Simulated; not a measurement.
**C₂H₂ClFOSi: single points with varied inputs**

How do the results and run time of C₂H₂ClFOSi respond when the settings are drawn wide?

Computed with an electronic-structure code, Gaussian basis. Level: the settings change from run to run.

**1. The geometry**

An earlier PBE0-D4 in a triple-zeta def2 set relaxation fixed the geometry.

SMILES `FC1=CO[SiH]1Cl`, 8 atoms, charge 0, spin multiplicity 1.

Atoms are counted from 1 here; the program's logs count them from 0.

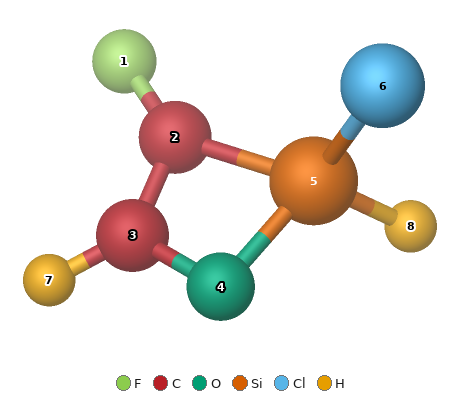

The geometry (fluorine green, carbon red, oxygen teal, silicon orange, chlorine blue, hydrogen amber); atoms are numbered from 1 in the order of the file.

**2. B97/def2-SVPD**

This run has charge +1, multiplicity 2, density fitting with def2-universal-jkfit.

in.yaml reads:

```yaml
crystal:
  periodic: [false, false, false]
  atoms:
    - {symbol: F, position_ang: [0.664230, -1.331285, 1.767017]}
    - {symbol: C, position_ang: [0.385264, -0.571886, 0.720550]}
    - {symbol: C, position_ang: [1.153329, -0.246490, -0.326085]}
    - {symbol: O, position_ang: [0.398460, 0.562966, -1.179957]}
    - {symbol: Si, position_ang: [-0.942342, 0.337851, -0.169099]}
    - {symbol: Cl, position_ang: [-1.691500, 2.066601, 0.580210]}
    - {symbol: H, position_ang: [2.168202, -0.485664, -0.622721]}
    - {symbol: H, position_ang: [-2.043544, -0.389291, -0.825616]}
basis:
  gaussian: {orbitals: def2-SVPD, fitting: {mean_field: def2-universal-jkfit}}
total_charge: 1
magnetization: {spin_polarized: true, initial_magnetization: 1}
hamiltonian: {xc: {name: B97}}
```

Launch:

```
$ dft run in.yaml --threads 4 --pin off --events-out ev --progress --plain --max-ram 10444MiB
```

Output:

```text
Functional definition: B97
  name "B97"
  cite "Becke, J. Chem. Phys. 107, 8554 (1997) doi:10.1063/1.475007"
  parameter cx = 0.1943
  parameter cx0 = 0.8094
  parameter cx1 = 0.5073
  parameter cx2 = 0.7481
  parameter css0 = 0.1737
  parameter css1 = 2.3487
  parameter css2 = -2.4868
  parameter cos0 = 0.9454
  parameter cos1 = 0.7471
  parameter cos2 = -4.5961
  exchange = spin_sum(e_x_unif_s*poly(b97_u_x, cx0, cx1, cx2)) + cx*exact_x
  correlation = spin_sum(e_c_pw_same_spin*poly(b97_u_same, css0, css1, css2))
      + integral(e_c_pw_opposite_spin*poly(b97_u_opposite, cos0, cos1, cos2))
596 factors; integrals over basis functions are off by at most 3.1e-1 eV
mean field evaluation 1: about -27231.6291 eV, gradient 5.2e1 eV
mean field evaluation 2: about -27156.6833 eV, gradient 1.3e2 eV
mean field evaluation 4: about -27243.3638 eV, gradient 2.4e1 eV
mean field evaluation 8: about -27245.5702 eV, gradient 1.9e-1 eV
mean field evaluation 16: about -27245.5703 eV, gradient 7.9e-4 eV
mean field -27245.57032612 eV, -1001.2562417740 hartree, gradient 3.2e-5 eV, S^2 0.754815; 2 other end points of the search recorded, 0 dependent functions left out
reference -27245.57036162 eV, -1001.2562430785 hartree; 31, 30 occupied and 122, 123 virtual orbitals, 596 factors
Total energy: -27245.57036162 eV, -1001.2562430785 hartree
```

Run time: 6.5 s. Hardware: 4 threads of AMD EPYC 7B13, shared host.

⟨S²⟩ 0.755.

**3. B97/pcseg-2**

Set apart from the defaults: multiplicity 3, relativity set to none.

Changes to in.yaml since step 2:

```diff
@@ -12,5 +12,4 @@
 basis:
-  gaussian: {orbitals: def2-SVPD, fitting: {mean_field: def2-universal-jkfit}}
-total_charge: 1
-magnetization: {spin_polarized: true, initial_magnetization: 1}
-hamiltonian: {xc: {name: B97}}
+  gaussian: {orbitals: pcseg-2}
+magnetization: {spin_polarized: true, initial_magnetization: 2}
+hamiltonian: {xc: {name: B97}, pseudopotentials: {relativity: none}}
```

The command is unchanged.

Output (excerpt; [...] marks lines left out):

```text
Functional definition: B97
  name "B97"
  cite "Becke, J. Chem. Phys. 107, 8554 (1997) doi:10.1063/1.475007"
[...]
      + integral(e_c_pw_opposite_spin*poly(b97_u_opposite, cos0, cos1, cos2))
1289 factors; their error is unknown
[...]
mean field -27266.10228849 eV, -1002.0107774741 hartree, gradient 2.1e-5 eV, S^2 2.007369; 2 other end points of the search recorded, 0 dependent functions left out
reference -27266.10232220 eV, -1002.0107787128 hartree; 32, 30 occupied and 184, 186 virtual orbitals, 1289 factors
Total energy: -27266.10232220 eV, -1002.0107787128 hartree
```

Wall time 11 s (4 threads of AMD EPYC 7B13, shared host); peak memory 0.86 GiB.

⟨S²⟩ 2.007.

**4. B97M-V/def2-TZVP**

Options: charge +1, multiplicity 2, atoms shaken by 0.03 Å, a point charge of 1.00 e beside it.

in.yaml reads:

```yaml
crystal:
  periodic: [false, false, false]
  atoms:
    - {symbol: F, position_ang: [0.650658, -1.318627, 1.779741]}
    - {symbol: C, position_ang: [0.378914, -0.541689, 0.745344]}
    - {symbol: C, position_ang: [1.092520, -0.269593, -0.316895]}
    - {symbol: O, position_ang: [0.372104, 0.521691, -1.209764]}
    - {symbol: Si, position_ang: [-0.914848, 0.352592, -0.156993]}
    - {symbol: Cl, position_ang: [-1.732473, 2.059392, 0.578917]}
    - {symbol: H, position_ang: [2.175414, -0.466939, -0.635743]}
    - {symbol: H, position_ang: [-1.994290, -0.399341, -0.797973]}
basis:
  gaussian: {orbitals: def2-TZVP, point_charges: [{charge: 1.00, position_ang: [5.454, -0.206, 0.805]}]}
total_charge: 1
magnetization: {spin_polarized: true, initial_magnetization: 1}
hamiltonian: {xc: {name: B97M-V}}
output: {forces: true}
```

Same command.

Output (excerpt; [...] marks lines left out):

```text
Functional definition: B97M-V
  name "B97M-V"
  cite "Mardirossian & Head-Gordon, J. Chem. Phys. 142, 074111 (2015) doi:10.1063/1.4907719"
  cite "Becke, J. Chem. Phys. 107, 8554 (1997) doi:10.1063/1.475007"
  cite "Vydrov & Van Voorhis, J. Chem. Phys. 133, 244103 (2010) doi:10.1063/1.3521275"
  # Of w^i u^j: cxij and so on, Table III.
[...]
  gx(w, u) = cx00 + cx01*u + cx02*u^2 + (cx10 + cx11*u)*w
  gss(w, u) = css00 + css02*u^2 + css10*w + (css32*w^3 + css42*w^4)*u^2
  gos(w, u) = cos00 + cos01*u + cos03*u^3 + cos10*w + cos32*w^3*u^2
[...]
      + integral(e_c_pw_mod_opposite_spin*gos(b97_w_opposite, b97_u_opposite)) + vv10(b, c)
1263 factors; their error is unknown
[...]
mean field -27255.51985859 eV, -1001.6218803485 hartree, gradient 4.8e-6 eV, S^2 0.754493; 5 other end points of the search recorded, 0 dependent functions left out
[...]
reference -27255.51991158 eV, -1001.6218822956 hartree; 31, 30 occupied and 179, 180 virtual orbitals, 1263 factors
Total energy: -27255.51991158 eV, -1001.6218822956 hartree
Atom 0 at     0.650658    -1.318627     1.779741 Å, force    -0.128065     1.508538    -1.815269 eV/Å
Atom 1 at     0.378914    -0.541689     0.745344 Å, force    -1.880869    -2.252716     4.476792 eV/Å
Atom 2 at     1.092520    -0.269593    -0.316895 Å, force     5.422615     1.648967    -5.389824 eV/Å
Atom 3 at     0.372104     0.521691    -1.209764 Å, force     2.396519    -1.613388     1.836049 eV/Å
Atom 4 at    -0.914848     0.352592    -0.156993 Å, force    -5.542437     1.738643     0.642676 eV/Å
Atom 5 at    -1.732473     2.059392     0.578917 Å, force     0.906308    -0.812398    -0.253851 eV/Å
Atom 6 at     2.175414    -0.466939    -0.635743 Å, force    -1.928117    -0.016283     0.379517 eV/Å
Atom 7 at    -1.994290    -0.399341    -0.797973 Å, force     0.251417    -0.211096     0.011549 eV/Å
Dipole moment:     0.241558    -0.359634    -0.215920 e Å
```

It took 17 s on 4 threads of AMD EPYC 7B13, shared host; peak memory 0.57 GiB.

Largest force 7.821 eV/Å, ⟨S²⟩ 0.754.

**5. B2GP-PLYP/cc-pVDZ**

Set apart from the defaults: unrestricted orbitals, coordinates scaled by 1.05, a grid of angular degree 23, the search for lower states set to full.

in.yaml reads:

```yaml
crystal:
  periodic: [false, false, false]
  atoms:
    - {symbol: F, position_ang: [0.697442, -1.397850, 1.855368]}
    - {symbol: C, position_ang: [0.404527, -0.600480, 0.756578]}
    - {symbol: C, position_ang: [1.210996, -0.258815, -0.342389]}
    - {symbol: O, position_ang: [0.418382, 0.591114, -1.238955]}
    - {symbol: Si, position_ang: [-0.989459, 0.354744, -0.177554]}
    - {symbol: Cl, position_ang: [-1.776075, 2.169931, 0.609220]}
    - {symbol: H, position_ang: [2.276612, -0.509948, -0.653857]}
    - {symbol: H, position_ang: [-2.145721, -0.408756, -0.866897]}
basis:
  gaussian: {orbitals: cc-pVDZ, final_grid: {core_spheres: 8, valence_spheres: 7, degree: 23}}
magnetization: {spin_polarized: true, initial_magnetization: 0}
hamiltonian: {xc: {name: B2GP-PLYP}}
scf: {lower_state_search: full}
```

Same command.

Output (excerpt; [...] marks lines left out):

```text
Functional definition: B2GP-PLYP
  name "B2GP-PLYP"
  cite "Karton, Tarnopolsky, Lamère, Schatz & Martin, J. Phys. Chem. A 112, 12868 (2008) doi:10.1021/jp801805p"
  cite "Becke, Phys. Rev. A 38, 3098 (1988) doi:10.1103/PhysRevA.38.3098"
  cite "Lee, Yang & Parr, Phys. Rev. B 37, 785 (1988) doi:10.1103/PhysRevB.37.785"
[...]
983 factors; integrals over basis functions are off by at most 1.1e-3 eV
[...]
mean field -27243.52999713 eV, -1001.1812610667 hartree, gradient 6.6e-6 eV, S^2 0.000000; 2 other end points of the search recorded, 0 dependent functions left out
14 core orbitals not correlated: weight in the atoms' cores, before any rotation towards them, 1.000 or more for the frozen orbitals, at most 0.000 for the correlated occupied ones
reference -27243.53009244 eV, -1001.1812645694 hartree; 17, 17 occupied and 71, 71 virtual orbitals, 983 factors
second order -27.23210021 eV of doubles, -0.00000000 eV of singles
Total energy: -27253.33364852 eV, -1001.5415386101 hartree
```

Run time: 3 s. Hardware: 4 threads of AMD EPYC 7B13, shared host.

⟨S²⟩ 0.000.

**6. r2SCANh/cc-pVTZ**

This run has multiplicity 3, restricted open-shell orbitals, D3(BJ) with three-body dispersion, high accuracy.

in.yaml reads:

```yaml
crystal:
  periodic: [false, false, false]
  atoms:
    - {symbol: F, position_ang: [0.664230, -1.331285, 1.767017]}
    - {symbol: C, position_ang: [0.385264, -0.571886, 0.720550]}
    - {symbol: C, position_ang: [1.153329, -0.246490, -0.326085]}
    - {symbol: O, position_ang: [0.398460, 0.562966, -1.179957]}
    - {symbol: Si, position_ang: [-0.942342, 0.337851, -0.169099]}
    - {symbol: Cl, position_ang: [-1.691500, 2.066601, 0.580210]}
    - {symbol: H, position_ang: [2.168202, -0.485664, -0.622721]}
    - {symbol: H, position_ang: [-2.043544, -0.389291, -0.825616]}
basis:
  gaussian: {orbitals: cc-pVTZ}
magnetization: {spin_polarized: false, initial_magnetization: 2}
hamiltonian: {xc: {name: r2SCANh}, dispersion: d3bjatm}
accuracy: high
output: {forces: true}
```

The command is unchanged.

Output (excerpt; [...] marks lines left out):

```text
Functional definition: r2SCANh
  name "r2SCANh"
  cite "Bursch, Neugebauer, Ehlert & Grimme, J. Chem. Phys. 156, 134105 (2022) doi:10.1063/5.0086040"
  cite "Furness, Kaplan, Ning, Perdew & Sun, J. Phys. Chem. Lett. 11, 8208 (2020) doi:10.1021/acs.jpclett.0c02405"
  cite "Furness, Kaplan, Ning, Perdew & Sun, J. Phys. Chem. Lett. 11, 9248 (2020) doi:10.1021/acs.jpclett.0c03077"
  parent r2scan
[...]
3726 factors; integrals over basis functions are off by at most 8.7e-9 eV
[...]
mean field -27265.63204628 eV, -1001.9934963916 hartree, gradient 9.1e-8 eV, S^2 2.000000; 2 other end points of the search recorded, 0 dependent functions left out
[...]
reference -27265.63204823 eV, -1001.9934964633 hartree; 32, 30 occupied and 184, 186 virtual orbitals, 3726 factors
Total energy: -27265.68984793 eV, -1001.9956205632 hartree
Atom 0 at     0.664230    -1.331285     1.767017 Å, force     0.305428     0.268149    -0.519166 eV/Å
Atom 1 at     0.385264    -0.571886     0.720550 Å, force    -6.135366    -0.904240     5.141584 eV/Å
Atom 2 at     1.153329    -0.246490    -0.326085 Å, force     7.311974     1.466539    -6.702312 eV/Å
Atom 3 at     0.398460     0.562966    -1.179957 Å, force     0.192240    -1.057188     1.344460 eV/Å
Atom 4 at    -0.942342     0.337851    -0.169099 Å, force    -0.911521    -0.469995     0.658937 eV/Å
Atom 5 at    -1.691500     2.066601     0.580210 Å, force    -0.280279     0.408122     0.139516 eV/Å
Atom 6 at     2.168202    -0.485664    -0.622721 Å, force    -0.294659     0.112635     0.029479 eV/Å
Atom 7 at    -2.043544    -0.389291    -0.825616 Å, force    -0.187816     0.175978    -0.092498 eV/Å
Dipole moment:     0.017980    -0.187706    -0.037262 e Å
```

Run time: 43 s. Hardware: 4 threads of AMD EPYC 7B13, shared host; peak memory 1.8 GiB.

Largest force 10.027 eV/Å, dipole 0.92 D.

(Part 1 of 2 ends here.)
